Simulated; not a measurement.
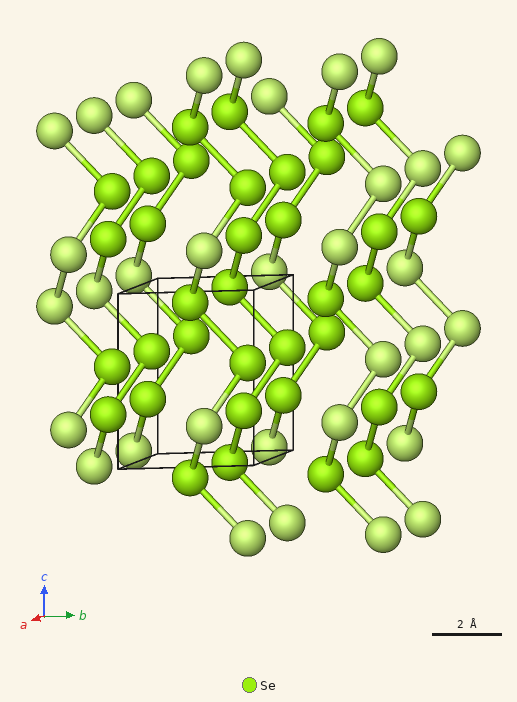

Fig. 1: The structure (ball-and-stick view of the cell of the calculation, repeated 2 × 2 × 2, seen slightly off an axis; neighbours outside the cell are drawn fainter). Near neighbours in the crystal (not all of them lie inside the picture): Se has 2 Se at 2.44 Å.

**Single-point calculation, with input and output: Se**

System: Se (P3₁21, 3 atoms in the cell).
Method: DFT, PBEsol, plane waves, PAW, no spin polarisation.

The structure derives from an entry of the Crystallography Open Database.

### Input file
```yaml
crystal:
  lattice:
    - [4.0415168391, 0.0, 0.0]
    - [-2.0207584196, 3.5000562524, 0.0]
    - [0.0, 0.0, 5.1178959585]
  atoms:
    - { symbol: Se, position: [0.2486416704, 0.0, 0.3333333333] }
    - { symbol: Se, position: [0.0, 0.2486416704, 0.6666666667] }
    - { symbol: Se, position: [0.7513583296, 0.7513583296, 0.0] }
basis:
  ecutwfc: 420
kpoints:
  mp_grid: { grid: [12, 12, 8] }
hamiltonian:
  xc: pbesol
scf:
  occupations: { method: gaussian, width: 0.02 }
  initial_density: { chi_scale: 0.0 }
  algorithm: direct_min
output:
  forces: true
  eigenvalues: true
  stress: true
```

Machine: 4 threads of Intel Xeon (Sapphire Rapids), 16 GiB of memory available, shared host.

Run as:
```bash
dft run input.yaml --threads 4 --pin off --max-ram 9216MiB --backend cpu --events-out ev --progress --plain --runs-dir out
```

### Log
```
Engine: dft, x86_64-unknown-linux-gnu
Pseudopotentials: kind: paw
Pseudopotential: Se, paw, valence charge 16, recommended cutoff 420 eV (normal), Se.paw
Functional definition: PBEsol
  exchange = pbesol_x
  correlation = pbesol_c
Crystal: 3 atoms, lattice volume = 72.395 Å³
Basis set: ecut = 420 eV, 1409 PW (Γ), exchange–correlation on 60×60×72 points (8 copies of the dense FFT grid, shifted against one another)
Bands: 29, of which v1, the nominal top of the filled ones, is band 24 counted from 1 (23 counted from 0)
Symmetry: 6 space group operations
Space group: P3121 (ITA 152), of the structure as read, at distance tolerance 4.2e-5 Å
k-points: 131 of 1152 (time reversal used)
Non-local potential: Se, projectors of the file, l = 0: 2, l = 1: 2, l = 2: 3, l = 3: 1
PAW form: soft (Blöchl's): semilocal exchange-correlation on the pseudo side does not see the compensation charge
PAW frozen core: Se, regenerated for the run's functional, and the local potential with it (the file was generated under x = pbe(κ = 0.804, μ = 0.2195149727645171), c = pbe(β = 0.06672455060314922))
PAW one-centre angular grid: Se, 590 points (default); XC on 64 Gauss nodes
Initial density: superposition of atomic densities (chi_scale 0, normalization cell)
Initial wavefunctions: pseudopotential atomic-orbital guess
Functional: x = pbesol(κ = 0.804, μ = 0.12345679012345678), c = pbesol(β = 0.046)
iter 1 solved again at ethr=6.11e-4 eV; its pass at ethr=1.00e-1 eV (dr2=2.93e-1 eV) is discarded
SCF iter   1: F=—  HF=-16272.684026 eV  |F-HF|=—  |Δ(HF+E_count)|=         —  Δρ=2.57e-2  dr2=2.83e-1  ethr=6.11e-4  ⟨swp⟩=7.1  Hψ=20780  notcnv=0
preconditioner: auto → Resta (q_TF=auto, 2.548 Å⁻¹)  ε∞=4.2  [insulator: Δε(μ)=0.577 eV  Ē_g=10.411 eV  σ=0.020 eV  W_gap=1.00  n_scr=22 (ndim 8)  ℏωp=18.5 eV  f_vac=0.019  D(μ)=0.00/eV (n_scr^D=0)  ε∞_Penn≈4.2]
iter 2 solved again at ethr=2.14e-5 eV; its pass at ethr=5.89e-4 eV (dr2=1.03e-2 eV) is discarded
SCF iter   2: F=—  HF=-16272.625351 eV  |F-HF|=—  |Δ(HF+E_count)|=   5.87e-2  Δρ=3.96e-3  dr2=1.10e-2  ethr=2.14e-5  ⟨swp⟩=4.8  Hψ=18290  notcnv=0  defer=76
SCF iter   3: F=—  HF=-16272.621165 eV  |F-HF|=—  |Δ(HF+E_count)|=   4.19e-3  Δρ=3.02e-4  dr2=2.79e-5  ethr=2.14e-5  ⟨swp⟩=3.5  Hψ=8339  notcnv=0  defer=6
SCF iter   4: F=—  HF=-16272.621220 eV  |F-HF|=—  |Δ(HF+E_count)|=   5.51e-5  Δρ=5.37e-5  dr2=1.91e-6  ethr=5.81e-8  ⟨swp⟩=4.1  Hψ=12597  notcnv=0  defer=2
SCF iter   5: F=—  HF=-16272.621219 eV  |F-HF|=—  |Δ(HF+E_count)|=   6.35e-7  Δρ=1.03e-5  dr2=1.39e-7  ethr=3.98e-9  ⟨swp⟩=4.0  Hψ=8197  notcnv=0
SCF iter   6: F=-16272.621219 eV  HF=-16272.621219 eV  |F-HF|=2.62e-9  |Δ(HF+E_count)|=   5.13e-8  Δρ=8.21e-7  dr2=2.68e-10  ethr=2.89e-10  ⟨swp⟩=3.4  Hψ=7345  notcnv=0
SCF 1 converged in 6 iterations: F = -16272.621219 eV  dr2 = 2.68e-10
  Residual-converged pass: ⟨swp⟩=3.3  Hψ=9914  notcnv=0  max |occ|·‖R‖ = 6.7e-6 eV (tolerance 6.7e-6 eV)  dr2=3.82e-10  dr2_onsite=2.22e-9  max |Δocc| = 7.8e-63
  greatest PAW one-centre occupation: 1.000 electrons in one spin orbital (limit 2), on the Se atom at site 2 (counted from 0), in its partial waves of l = 2
SCF converged after 6 iterations
Stability not checked: this state was not tested for a lower state beside it, because a direct minimisation reached the state, and no test of it is asked (direct_minimisation; see scf.lower_state_search)
Free energy (F): -16272.621219 eV
Harris-Foulkes:  -16272.621219 eV  (|F-HF|=2.62e-9)
Internal energy: -16272.621219 eV  (E = F + TS)
E sigma→0 (E₀):  -16272.621219 eV
Fermi energy:    8.722431 eV
--- Per-component energies (eV) ---
  E_band       = -1159.059884
  E_kinetic    = 351.378645
  E_local      = -7149.098751  (includes V_loc(G=0)·N_el)
  E_nonlocal   = -1773.650150
  E_hartree    = 3527.847340
  E_xc         = -308.438670
  E_vxc        = -292.152982  (∫ρ·V_xc dr)
  E_paw        = -5605.715103  (= ΣΔE_a)
  E_vpaw       = 648.771622  (= ΣTr[D̂ρ^β])
  E_aug_tail   = -0.001814  (compensation charges beyond the density's cutoff)
  E_ewald      = -5317.968069
  E_core_change = 3.025351  (= ΣΔE_core)
  E_smearing   = -0.000000  (= −TS)
  E_closure    = 0.000000  (closes the sum)
  Σ components = -16272.621219   (vs F -16272.621219, Δ=0.00e0)
--- Forces (eV/Å), atoms counted from 1 ---
  atom   1  Se    -0.00200969    -0.00000000     0.00000000
  atom   2  Se     0.00100484    -0.00174044    -0.00000000
  atom   3  Se     0.00100484     0.00174044     0.00000000
  max |Σ_I F_I| component: 1.01e-17 eV/Å
--- Stress (GPa, compression-positive) ---
       -0.025865       0.000000      -0.000000
        0.000000      -0.025865      -0.000000
       -0.000000       0.000000       0.021289
  P = ⅓ Tr σ = -0.0101 GPa (-0.101 kbar)
--- Band table (eV; the first three rows and the last of 131) ---
  k-point 0: bands = ["-39.9611", "-39.9611", "-39.9327", "-39.9285", "-39.9285", "-39.8901", "-39.7754", "-39.7714", "-39.7714", "-39.7327", "-39.7327", "-39.7313", "-39.7029", "-39.6856", "-39.6856", "-7.5831", "-3.4803", "-3.4803", "4.7932", "5.0279", "5.0279", "6.5830", "6.5830", "7.9372", "9.9276", "9.9276", "10.5171", "14.7659", "14.7659"]
  k-point 1: bands = ["-39.9670", "-39.9545", "-39.9330", "-39.9309", "-39.9251", "-39.8915", "-39.7753", "-39.7724", "-39.7705", "-39.7331", "-39.7323", "-39.7313", "-39.7023", "-39.6874", "-39.6842", "-7.5117", "-4.3382", "-2.6156", "4.6772", "4.8407", "5.2999", "6.5529", "6.7007", "7.8816", "9.8015", "9.8228", "10.3347", "14.7730", "15.0892"]
  k-point 2: bands = ["-39.9715", "-39.9481", "-39.9340", "-39.9327", "-39.9206", "-39.8955", "-39.7752", "-39.7733", "-39.7696", "-39.7335", "-39.7319", "-39.7313", "-39.7006", "-39.6897", "-39.6833", "-7.2984", "-5.1406", "-1.8218", "4.2840", "4.9744", "5.4630", "6.6326", "6.8690", "7.7138", "9.5446", "9.6107", "9.9437", "14.5026", "15.5696"]
  k-point 130: bands = ["-39.9751", "-39.9381", "-39.9381", "-39.9335", "-39.9082", "-39.9082", "-39.7748", "-39.7748", "-39.7683", "-39.7350", "-39.7308", "-39.7308", "-39.6979", "-39.6979", "-39.6782", "-5.6059", "-5.6059", "-2.8417", "2.4736", "2.9008", "2.9008", "7.3229", "8.4926", "8.4926", "8.9502", "10.6731", "10.6731", "15.5566", "16.8907"]
```

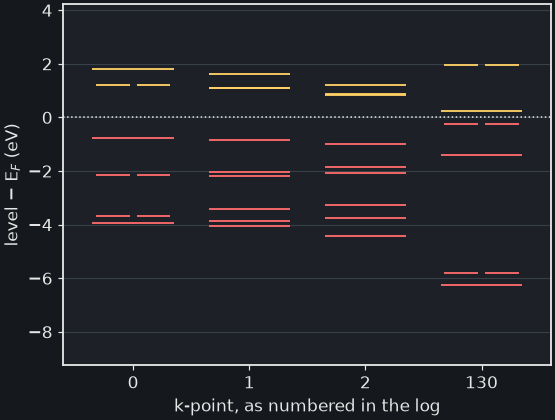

Fig. 2: Kohn–Sham levels near the Fermi level (dotted) at the few k-points that the log prints; levels within 0.02 eV of each other stand side by side. Among these points the highest filled and lowest empty levels are 0.46 eV apart, which is the gap on the mesh.

### Results in brief

```csv
quantity,value
outcome,converged
space group (tolerance 0.01 Å),P3₁21 (152)
electrons treated,48
free energy,−16272.6212 eV
Fermi energy,8.722 eV
gap on the k-point mesh,0.46 eV
pressure,−0.01 GPa
largest force (length of the vector),0.002 eV/Å
wall time,13 s (CPU time 50 s)
peak memory,0.79 GiB
```

### Notes

Settings chosen away from the usual ones: scf.initial_density.chi_scale set to 0.0; scf.algorithm set to direct_min.
